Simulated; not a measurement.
# ZrH₂ (triplet): wB97X-V, wB97M-V, B2PLYP, RPA-PBE over vertical spin and charge gaps and displaced geometries, def2-TZVPP

How well do these functionals follow the top wave-function level for ZrH₂ (triplet) over vertical spin and charge gaps and displaced geometries?

The runs use an electronic-structure code, Gaussian basis; def2-TZVPP, all electrons in the functionals, frozen cores in the correlation of double hybrids and RPA.

Plan: wB97X-V, wB97M-V, B2PLYP, RPA-PBE, at charge 0, triplet; charge 0, singlet; charge 0, quintet; charge 1, doublet; charge 1, quartet; displaced geometry v1; displaced geometry v2 (not every functional at every point).

29 further runs of the same task are left out: 9 for a known fault of the program, 9 that didn't finish, 11 set aside as unsound or not needed. Runs told in other sessions of the task aren't counted.

## Step 1: The system

The geometry is a PBE0/def2-TZVP stationary point (not a proven minimum). No spin-orbit coupling is included. Elements past krypton take def2 core potentials.

3 atoms, charge 0, spin multiplicity 3.

Atoms are counted from 1 here; the program's logs count them from 0.

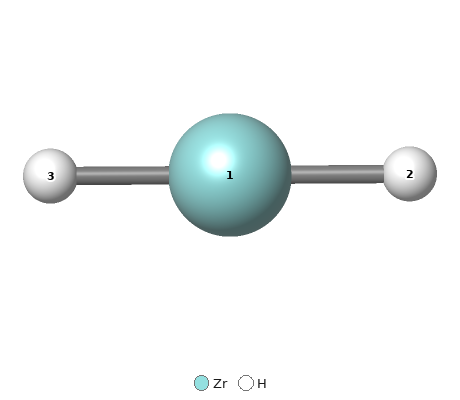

The geometry (zirconium light teal, hydrogen white); atoms are numbered from 1 in the order of the file.

No dispersion term is added; wB97X-V, wB97M-V hold VV10 nonlocal correlation.

The geometry shown and the zero of energy belong to the point charge 0, triplet. The yardstick, UCCSD(T), and other wave-function levels (R restricted, U unrestricted, valence and pair active spaces) come from earlier runs.

## Step 2: wB97X-V, charge 0, triplet

Input file in.yaml:

```yaml
crystal:
  periodic: [false, false, false]
  atoms:
    - {symbol: Zr, position_ang: [0.000000, 0.000000, 0.000000]}
    - {symbol: H, position_ang: [0.000000, 0.000000, -1.963300]}
    - {symbol: H, position_ang: [0.000000, 0.000000, 1.963300]}
basis:
  gaussian: {orbitals: def2-TZVPP}
magnetization: {spin_polarized: true, initial_magnetization: 2}
hamiltonian: {xc: {name: wB97X-V}}
```

Started as:

```bash
> dft run in.yaml --threads 1 --pin off --events-out ev --progress --plain --max-ram 2393MiB
```

The log of the run:

```text
Functional definition: wB97X-V
  name "wB97X-V"
  cite "Mardirossian & Head-Gordon, Phys. Chem. Chem. Phys. 16, 9904 (2014) doi:10.1039/C3CP54374A"
  cite "Becke, J. Chem. Phys. 107, 8554 (1997) doi:10.1063/1.475007"
  cite "Vydrov & Van Voorhis, J. Chem. Phys. 133, 244103 (2010) doi:10.1063/1.3521275"
  parameter omega = 0.3/bohr
  parameter cx = 0.167
  parameter cx1 = 0.603
  parameter cx2 = 1.194
  parameter css0 = 0.556
  parameter css1 = -0.257
  parameter cos0 = 1.219
  parameter cos1 = -1.850
  parameter b = 6.0
  parameter c = 0.01
  exchange = spin_sum(e_x_unif_sr(omega)*poly(b97_u_x, 1 - cx, cx1, cx2)) + cx*exact_x_sr(omega) + exact_x_lr(omega)
  correlation = spin_sum(e_c_pw_same_spin*poly(b97_u_same, css0, css1))
      + integral(e_c_pw_opposite_spin*poly(b97_u_opposite, cos0, cos1)) + vv10(b, c)
461 factors; their error is unknown
130 factors; integrals over basis functions are off by at most 1.2e-4 eV
mean field evaluation 1: about -1305.9191 eV, gradient 1.1e1 eV
mean field evaluation 2: about -1306.8551 eV, gradient 3.5e0 eV
mean field evaluation 4: about -1306.9801 eV, gradient 6.8e-1 eV
mean field evaluation 8: about -1307.1784 eV, gradient 5.4e-1 eV
mean field evaluation 16: about -1307.3095 eV, gradient 4.8e-1 eV
mean field evaluation 32: about -1307.7453 eV, gradient 1.8e-5 eV
mean field -1307.74526583 eV, -48.0587520976 hartree, gradient 1.5e-5 eV, S^2 2.001893; 4 other end points of the search recorded, 0 dependent functions left out
reference -1307.74526479 eV, -48.0587520596 hartree; 8, 6 occupied and 76, 78 virtual orbitals, 461 factors
Total energy: -1307.74526479 eV, -48.0587520596 hartree
```

Run time: 42 s. Hardware: 1 thread of Arm Neoverse V1, shared host; peak memory 0.26 GiB.

From the report: ⟨S²⟩ of the determinant 2.002 (pure triplet: 2.00).

## Step 3: wB97X-V, charge 0, singlet

in.yaml, as its differences from that of step 2:

```diff
@@ -8,3 +8,3 @@
   gaussian: {orbitals: def2-TZVPP}
-magnetization: {spin_polarized: true, initial_magnetization: 2}
+magnetization: {spin_polarized: true, initial_magnetization: 0}
 hamiltonian: {xc: {name: wB97X-V}}
```

The command is unchanged.

The log of the run, cut to the lines that bear on the results:

```text
Functional definition: wB97X-V
  name "wB97X-V"
  cite "Mardirossian & Head-Gordon, Phys. Chem. Chem. Phys. 16, 9904 (2014) doi:10.1039/C3CP54374A"
  cite "Becke, J. Chem. Phys. 107, 8554 (1997) doi:10.1063/1.475007"
  cite "Vydrov & Van Voorhis, J. Chem. Phys. 133, 244103 (2010) doi:10.1063/1.3521275"
[...]
      + integral(e_c_pw_opposite_spin*poly(b97_u_opposite, cos0, cos1)) + vv10(b, c)
461 factors; their error is unknown
130 factors; integrals over basis functions are off by at most 1.2e-4 eV
[...]
mean field -1307.59218178 eV, -48.0531263627 hartree, gradient 1.2e-5 eV, S^2 0.979198; 9 other end points of the search recorded, 0 dependent functions left out
reference -1307.59217957 eV, -48.0531262813 hartree; 7, 7 occupied and 77, 77 virtual orbitals, 461 factors
Total energy: -1307.59217957 eV, -48.0531262813 hartree
```

Wall time 42 s (1 thread of Arm Neoverse V1, shared host); peak memory 0.26 GiB.

From the report: ⟨S²⟩ of the determinant 0.979 (pure singlet: 0.00). The determinant of wB97X-V (⟨S²⟩ 0.98) is far from a pure spin state, so its energy mixes those of several spin states; that is harmless only where they are near-degenerate.

From charge 0, triplet: +14.8 kJ/mol.

## Step 4: wB97M-V, charge 0, triplet

in.yaml, as its differences from that of step 3:

```diff
@@ -8,3 +8,4 @@
   gaussian: {orbitals: def2-TZVPP}
-magnetization: {spin_polarized: true, initial_magnetization: 0}
-hamiltonian: {xc: {name: wB97X-V}}
+magnetization: {spin_polarized: true, initial_magnetization: 2}
+hamiltonian: {xc: {name: wB97M-V}}
+output: {forces: true, orbitals: {seedname: orbitals}}
```

Launched as before.

The log of the run, cut to the lines that bear on the results:

```text
Functional definition: wB97M-V
  name "wB97M-V"
  cite "Mardirossian & Head-Gordon, J. Chem. Phys. 144, 214110 (2016) doi:10.1063/1.4952647"
  cite "Becke, J. Chem. Phys. 107, 8554 (1997) doi:10.1063/1.475007"
  cite "Vydrov & Van Voorhis, J. Chem. Phys. 133, 244103 (2010) doi:10.1063/1.3521275"
  # Of w^i u^j: cxij and so on, Table III.
[...]
  gx(w, u) = 1 - cx + cx01*u + cx10*w
  gss(w, u) = css00 + css04*u^4 + css10*w + css20*w^2 + css43*w^4*u^3
  gos(w, u) = cos00 + cos10*w + (cos20 + cos21*u)*w^2 + (cos60 + cos61*u)*w^6
[...]
      + integral(e_c_pw_mod_opposite_spin*gos(b97_w_opposite, b97_u_opposite)) + vv10(b, c)
448 factors; their error is unknown
130 factors; integrals over basis functions are off by at most 1.2e-4 eV
[...]
mean field -1306.09962998 eV, -47.9982760958 hartree, gradient 2.8e-6 eV, S^2 2.001317; 4 other end points of the search recorded, 0 dependent functions left out
[...]
reference -1306.09968667 eV, -47.9982781790 hartree; 8, 6 occupied and 76, 78 virtual orbitals, 448 factors
Total energy: -1306.09968667 eV, -47.9982781790 hartree
Atom 0 at     0.000000     0.000000     0.000000 Å, force    -0.000000    -0.000000    -0.000000 eV/Å
Atom 1 at     0.000000     0.000000    -1.963300 Å, force     0.000000     0.000000     0.001405 eV/Å
Atom 2 at     0.000000     0.000000     1.963300 Å, force     0.000000     0.000000    -0.001405 eV/Å
Dipole moment:    -0.000000    -0.000000    -0.000000 e Å
```

It took 46 s on 1 thread of Arm Neoverse V1, shared host; peak memory 0.3 GiB.

From the report: ⟨S²⟩ of the determinant 2.001 (pure triplet: 2.00).

## Step 5: wB97M-V, charge 0, singlet

in.yaml, as its differences from that of step 4:

```diff
@@ -8,3 +8,3 @@
   gaussian: {orbitals: def2-TZVPP}
-magnetization: {spin_polarized: true, initial_magnetization: 2}
+magnetization: {spin_polarized: true, initial_magnetization: 0}
 hamiltonian: {xc: {name: wB97M-V}}
```

Same command.

The log of the run, cut to the lines that bear on the results:

```text
Functional definition: wB97M-V
  name "wB97M-V"
  cite "Mardirossian & Head-Gordon, J. Chem. Phys. 144, 214110 (2016) doi:10.1063/1.4952647"
  cite "Becke, J. Chem. Phys. 107, 8554 (1997) doi:10.1063/1.475007"
  cite "Vydrov & Van Voorhis, J. Chem. Phys. 133, 244103 (2010) doi:10.1063/1.3521275"
  # Of w^i u^j: cxij and so on, Table III.
[...]
  gx(w, u) = 1 - cx + cx01*u + cx10*w
  gss(w, u) = css00 + css04*u^4 + css10*w + css20*w^2 + css43*w^4*u^3
  gos(w, u) = cos00 + cos10*w + (cos20 + cos21*u)*w^2 + (cos60 + cos61*u)*w^6
[...]
      + integral(e_c_pw_mod_opposite_spin*gos(b97_w_opposite, b97_u_opposite)) + vv10(b, c)
448 factors; their error is unknown
130 factors; integrals over basis functions are off by at most 1.2e-4 eV
[...]
mean field -1305.98097753 eV, -47.9939156985 hartree, gradient 1.4e-5 eV, S^2 0.929084; 6 other end points of the search recorded, 0 dependent functions left out
[...]
reference -1305.98103460 eV, -47.9939177958 hartree; 7, 7 occupied and 77, 77 virtual orbitals, 448 factors
Total energy: -1305.98103460 eV, -47.9939177958 hartree
Atom 0 at     0.000000     0.000000     0.000000 Å, force     0.000000    -0.000000     0.000000 eV/Å
Atom 1 at     0.000000     0.000000    -1.963300 Å, force     0.000000     0.000000     0.097337 eV/Å
Atom 2 at     0.000000     0.000000     1.963300 Å, force     0.000000     0.000000    -0.097337 eV/Å
Dipole moment:    -0.000000    -0.000000    -0.000000 e Å
```

Wall time 41 s (1 thread of Arm Neoverse V1, shared host); peak memory 0.3 GiB.

From the report: ⟨S²⟩ of the determinant 0.929 (pure singlet: 0.00). The determinant of wB97M-V (⟨S²⟩ 0.93) is far from a pure spin state, so its energy mixes those of several spin states; that is harmless only where they are near-degenerate.

From charge 0, triplet: +11.4 kJ/mol.

## Step 6: wB97M-V, charge 0, quintet

in.yaml, as its differences from that of step 5:

```diff
@@ -8,4 +8,4 @@
   gaussian: {orbitals: def2-TZVPP}
-magnetization: {spin_polarized: true, initial_magnetization: 0}
+magnetization: {spin_polarized: true, initial_magnetization: 4}
 hamiltonian: {xc: {name: wB97M-V}}
-output: {forces: true, orbitals: {seedname: orbitals}}
+output: {orbitals: {seedname: orbitals}}
```

Same command.

The log of the run, cut to the lines that bear on the results:

```text
Functional definition: wB97M-V
  name "wB97M-V"
  cite "Mardirossian & Head-Gordon, J. Chem. Phys. 144, 214110 (2016) doi:10.1063/1.4952647"
  cite "Becke, J. Chem. Phys. 107, 8554 (1997) doi:10.1063/1.475007"
  cite "Vydrov & Van Voorhis, J. Chem. Phys. 133, 244103 (2010) doi:10.1063/1.3521275"
  # Of w^i u^j: cxij and so on, Table III.
[...]
  gx(w, u) = 1 - cx + cx01*u + cx10*w
  gss(w, u) = css00 + css04*u^4 + css10*w + css20*w^2 + css43*w^4*u^3
  gos(w, u) = cos00 + cos10*w + (cos20 + cos21*u)*w^2 + (cos60 + cos61*u)*w^6
[...]
      + integral(e_c_pw_mod_opposite_spin*gos(b97_w_opposite, b97_u_opposite)) + vv10(b, c)
448 factors; their error is unknown
130 factors; integrals over basis functions are off by at most 1.2e-4 eV
[...]
mean field -1303.49550148 eV, -47.9025761384 hartree, gradient 8.3e-6 eV, S^2 6.012364; 9 other end points of the search recorded, 0 dependent functions left out
reference -1303.49555380 eV, -47.9025780610 hartree; 9, 5 occupied and 75, 79 virtual orbitals, 448 factors
Total energy: -1303.49555380 eV, -47.9025780610 hartree
```

Wall time 64 s (1 thread of Arm Neoverse V1, shared host); peak memory 0.3 GiB.

From the report: ⟨S²⟩ of the determinant 6.012 (pure quintet: 6.00).

From charge 0, triplet: +251.3 kJ/mol.

## Step 7: wB97M-V, charge 1, doublet

in.yaml, as its differences from that of step 6:

```diff
@@ -8,3 +8,4 @@
   gaussian: {orbitals: def2-TZVPP}
-magnetization: {spin_polarized: true, initial_magnetization: 4}
+total_charge: 1
+magnetization: {spin_polarized: true, initial_magnetization: 1}
 hamiltonian: {xc: {name: wB97M-V}}
```

Same command.

The log of the run, cut to the lines that bear on the results:

```text
Functional definition: wB97M-V
  name "wB97M-V"
  cite "Mardirossian & Head-Gordon, J. Chem. Phys. 144, 214110 (2016) doi:10.1063/1.4952647"
  cite "Becke, J. Chem. Phys. 107, 8554 (1997) doi:10.1063/1.475007"
  cite "Vydrov & Van Voorhis, J. Chem. Phys. 133, 244103 (2010) doi:10.1063/1.3521275"
  # Of w^i u^j: cxij and so on, Table III.
[...]
  gx(w, u) = 1 - cx + cx01*u + cx10*w
  gss(w, u) = css00 + css04*u^4 + css10*w + css20*w^2 + css43*w^4*u^3
  gos(w, u) = cos00 + cos10*w + (cos20 + cos21*u)*w^2 + (cos60 + cos61*u)*w^6
[...]
      + integral(e_c_pw_mod_opposite_spin*gos(b97_w_opposite, b97_u_opposite)) + vv10(b, c)
448 factors; their error is unknown
130 factors; integrals over basis functions are off by at most 1.2e-4 eV
[...]
mean field -1298.37135640 eV, -47.7142672799 hartree, gradient 1.6e-5 eV, S^2 0.751848; 3 other end points of the search recorded, 0 dependent functions left out
reference -1298.37140257 eV, -47.7142689766 hartree; 7, 6 occupied and 77, 78 virtual orbitals, 448 factors
Total energy: -1298.37140257 eV, -47.7142689766 hartree
```

Wall time 27 s (1 thread of Arm Neoverse V1, shared host); peak memory 0.29 GiB.

From the report: ⟨S²⟩ of the determinant 0.752 (pure doublet: 0.75).

From charge 0, triplet: +745.7 kJ/mol.

## Step 8: wB97M-V, charge 1, quartet

in.yaml, as its differences from that of step 7:

```diff
@@ -9,3 +9,3 @@
 total_charge: 1
-magnetization: {spin_polarized: true, initial_magnetization: 1}
+magnetization: {spin_polarized: true, initial_magnetization: 3}
 hamiltonian: {xc: {name: wB97M-V}}
```

Launched as before.

The log of the run, cut to the lines that bear on the results:

```text
Functional definition: wB97M-V
  name "wB97M-V"
  cite "Mardirossian & Head-Gordon, J. Chem. Phys. 144, 214110 (2016) doi:10.1063/1.4952647"
  cite "Becke, J. Chem. Phys. 107, 8554 (1997) doi:10.1063/1.475007"
  cite "Vydrov & Van Voorhis, J. Chem. Phys. 133, 244103 (2010) doi:10.1063/1.3521275"
  # Of w^i u^j: cxij and so on, Table III.
[...]
  gx(w, u) = 1 - cx + cx01*u + cx10*w
  gss(w, u) = css00 + css04*u^4 + css10*w + css20*w^2 + css43*w^4*u^3
  gos(w, u) = cos00 + cos10*w + (cos20 + cos21*u)*w^2 + (cos60 + cos61*u)*w^6
[...]
      + integral(e_c_pw_mod_opposite_spin*gos(b97_w_opposite, b97_u_opposite)) + vv10(b, c)
448 factors; their error is unknown
130 factors; integrals over basis functions are off by at most 1.2e-4 eV
[...]
mean field -1297.22430881 eV, -47.6721140586 hartree, gradient 9.9e-6 eV, S^2 3.767340; 7 other end points of the search recorded, 0 dependent functions left out
reference -1297.22434841 eV, -47.6721155138 hartree; 8, 5 occupied and 76, 79 virtual orbitals, 448 factors
Total energy: -1297.22434841 eV, -47.6721155138 hartree
```

It took 54 s on 1 thread of Arm Neoverse V1, shared host; peak memory 0.3 GiB.

From the report: ⟨S²⟩ of the determinant 3.767 (pure quartet: 3.75).

From charge 0, triplet: +856.3 kJ/mol.

## Step 9: wB97M-V, displaced geometry v1

Input file in.yaml:

```yaml
crystal:
  periodic: [false, false, false]
  atoms:
    - {symbol: Zr, position_ang: [-0.015433, -0.009008, 0.021640]}
    - {symbol: H, position_ang: [-0.016266, -0.025151, -1.952813]}
    - {symbol: H, position_ang: [0.031698, 0.034159, 1.931173]}
basis:
  gaussian: {orbitals: def2-TZVPP}
magnetization: {spin_polarized: true, initial_magnetization: 2}
hamiltonian: {xc: {name: wB97M-V}}
output: {forces: true, orbitals: {seedname: orbitals}}
```

The command is unchanged.

The log of the run, cut to the lines that bear on the results:

```text
Functional definition: wB97M-V
  name "wB97M-V"
  cite "Mardirossian & Head-Gordon, J. Chem. Phys. 144, 214110 (2016) doi:10.1063/1.4952647"
  cite "Becke, J. Chem. Phys. 107, 8554 (1997) doi:10.1063/1.475007"
  cite "Vydrov & Van Voorhis, J. Chem. Phys. 133, 244103 (2010) doi:10.1063/1.3521275"
  # Of w^i u^j: cxij and so on, Table III.
[...]
  gx(w, u) = 1 - cx + cx01*u + cx10*w
  gss(w, u) = css00 + css04*u^4 + css10*w + css20*w^2 + css43*w^4*u^3
  gos(w, u) = cos00 + cos10*w + (cos20 + cos21*u)*w^2 + (cos60 + cos61*u)*w^6
[...]
      + integral(e_c_pw_mod_opposite_spin*gos(b97_w_opposite, b97_u_opposite)) + vv10(b, c)
448 factors; their error is unknown
130 factors; integrals over basis functions are off by at most 1.1e-4 eV
[...]
mean field -1306.08930822 eV, -47.9978967778 hartree, gradient 1.5e-10 eV, S^2 2.001328; 5 other end points of the search recorded, 0 dependent functions left out
[...]
reference -1306.08936469 eV, -47.9978988531 hartree; 8, 6 occupied and 76, 78 virtual orbitals, 448 factors
Total energy: -1306.08936469 eV, -47.9978988531 hartree
Atom 0 at    -0.015433    -0.009008     0.021640 Å, force    -0.090246    -0.057432    -0.473499 eV/Å
Atom 1 at    -0.016266    -0.025151    -1.952813 Å, force     0.038989     0.023426     0.029634 eV/Å
Atom 2 at     0.031698     0.034159     1.931173 Å, force     0.051257     0.034006     0.443865 eV/Å
Dipole moment:    -0.020863    -0.012023     0.048801 e Å
```

Wall time 2.8 min (1 thread of Arm Neoverse V1, shared host); peak memory 0.29 GiB.

From the report: ⟨S²⟩ of the determinant 2.001 (pure triplet: 2.00).

From charge 0, triplet: +1.0 kJ/mol.

## Step 10: wB97M-V, displaced geometry v2

Input file in.yaml:

```yaml
crystal:
  periodic: [false, false, false]
  atoms:
    - {symbol: Zr, position_ang: [0.084376, 0.005225, -0.005002]}
    - {symbol: H, position_ang: [-0.080498, 0.013599, -1.956709]}
    - {symbol: H, position_ang: [-0.003878, -0.018825, 1.961711]}
basis:
  gaussian: {orbitals: def2-TZVPP}
magnetization: {spin_polarized: true, initial_magnetization: 2}
hamiltonian: {xc: {name: wB97M-V}}
output: {forces: true, orbitals: {seedname: orbitals}}
```

Launched as before.

The log of the run, cut to the lines that bear on the results:

```text
Functional definition: wB97M-V
  name "wB97M-V"
  cite "Mardirossian & Head-Gordon, J. Chem. Phys. 144, 214110 (2016) doi:10.1063/1.4952647"
  cite "Becke, J. Chem. Phys. 107, 8554 (1997) doi:10.1063/1.475007"
  cite "Vydrov & Van Voorhis, J. Chem. Phys. 133, 244103 (2010) doi:10.1063/1.3521275"
  # Of w^i u^j: cxij and so on, Table III.
[...]
  gx(w, u) = 1 - cx + cx01*u + cx10*w
  gss(w, u) = css00 + css04*u^4 + css10*w + css20*w^2 + css43*w^4*u^3
  gos(w, u) = cos00 + cos10*w + (cos20 + cos21*u)*w^2 + (cos60 + cos61*u)*w^6
[...]
      + integral(e_c_pw_mod_opposite_spin*gos(b97_w_opposite, b97_u_opposite)) + vv10(b, c)
448 factors; their error is unknown
130 factors; integrals over basis functions are off by at most 1.2e-4 eV
[...]
mean field -1306.12370724 eV, -47.9991609187 hartree, gradient 7.8e-10 eV, S^2 2.001716; 4 other end points of the search recorded, 0 dependent functions left out
[...]
reference -1306.12376390 eV, -47.9991630010 hartree; 8, 6 occupied and 76, 78 virtual orbitals, 448 factors
Total energy: -1306.12376390 eV, -47.9991630010 hartree
Atom 0 at     0.084376     0.005225    -0.005002 Å, force     0.366652     0.021908     0.062532 eV/Å
Atom 1 at    -0.080498     0.013599    -1.956709 Å, force    -0.184970    -0.011577     0.023845 eV/Å
Atom 2 at    -0.003878    -0.018825     1.961711 Å, force    -0.181682    -0.010331    -0.086377 eV/Å
Dipole moment:     0.112897     0.007021    -0.009822 e Å
```

Run time: 2.3 min. Hardware: 1 thread of Arm Neoverse V1, shared host; peak memory 0.29 GiB.

From the report: ⟨S²⟩ of the determinant 2.002 (pure triplet: 2.00).

From charge 0, triplet: -2.3 kJ/mol.

## Step 11: B2PLYP, charge 0, triplet

Input file in.yaml:

```yaml
crystal:
  periodic: [false, false, false]
  atoms:
    - {symbol: Zr, position_ang: [0.000000, 0.000000, 0.000000]}
    - {symbol: H, position_ang: [0.000000, 0.000000, -1.963300]}
    - {symbol: H, position_ang: [0.000000, 0.000000, 1.963300]}
basis:
  gaussian: {orbitals: def2-TZVPP}
magnetization: {spin_polarized: true, initial_magnetization: 2}
hamiltonian: {xc: {name: B2PLYP}}
correlation: {electrons: outside_noble_gas}
```

The command is unchanged.

The log of the run, cut to the lines that bear on the results:

```text
Functional definition: B2PLYP
  name "B2PLYP"
  cite "Grimme, J. Chem. Phys. 124, 034108 (2006) doi:10.1063/1.2148954"
  cite "Becke, Phys. Rev. A 38, 3098 (1988) doi:10.1103/PhysRevA.38.3098"
  cite "Lee, Yang & Parr, Phys. Rev. B 37, 785 (1988) doi:10.1103/PhysRevB.37.785"
[...]
520 factors; integrals over basis functions are off by at most 1.3e-3 eV
[...]
mean field -1303.67929288 eV, -47.9093303476 hartree, gradient 1.3e-6 eV, S^2 2.003881; 9 other end points of the search recorded, 0 dependent functions left out
4 core orbitals not correlated: weight in the atoms' cores, before any rotation towards them, 0.999 or more for the frozen orbitals, at most 0.000 for the correlated occupied ones
reference -1303.67943179 eV, -47.9093354525 hartree; 4, 2 occupied and 76, 78 virtual orbitals, 520 factors
second order -2.53411310 eV of doubles, -0.00000000 eV of singles
Total energy: -1304.36364232 eV, -47.9344797260 hartree
```

Wall time 16 s (1 thread of Arm Neoverse V1, shared host).

From the report: ⟨S²⟩ of the determinant 2.004 (pure triplet: 2.00).

## Step 12: B2PLYP, charge 0, singlet

in.yaml, as its differences from that of step 11:

```diff
@@ -8,3 +8,3 @@
   gaussian: {orbitals: def2-TZVPP}
-magnetization: {spin_polarized: true, initial_magnetization: 2}
+magnetization: {spin_polarized: true, initial_magnetization: 0}
 hamiltonian: {xc: {name: B2PLYP}}
```

The command is unchanged.

The log of the run, cut to the lines that bear on the results:

```text
Functional definition: B2PLYP
  name "B2PLYP"
  cite "Grimme, J. Chem. Phys. 124, 034108 (2006) doi:10.1063/1.2148954"
  cite "Becke, Phys. Rev. A 38, 3098 (1988) doi:10.1103/PhysRevA.38.3098"
  cite "Lee, Yang & Parr, Phys. Rev. B 37, 785 (1988) doi:10.1103/PhysRevB.37.785"
[...]
520 factors; integrals over basis functions are off by at most 1.3e-3 eV
[...]
mean field -1303.46605645 eV, -47.9014940536 hartree, gradient 4.4e-6 eV, S^2 0.991441; 11 other end points of the search recorded, 0 dependent functions left out
4 core orbitals not correlated: weight in the atoms' cores, before any rotation towards them, 0.999 or more for the frozen orbitals, at most 0.000 for the correlated occupied ones
reference -1303.46619499 eV, -47.9014991449 hartree; 3, 3 occupied and 77, 77 virtual orbitals, 520 factors
second order -2.66626162 eV of doubles, -0.00000000 eV of singles
Total energy: -1304.18608563 eV, -47.9279546379 hartree
```

Wall time 12 s (1 thread of Arm Neoverse V1, shared host).

From the report: ⟨S²⟩ of the determinant 0.991 (pure singlet: 0.00). The determinant of B2PLYP (⟨S²⟩ 0.99) is far from a pure spin state, so its energy mixes those of several spin states; that is harmless only where they are near-degenerate.

From charge 0, triplet: +17.1 kJ/mol.

[end of part 1 of 2]
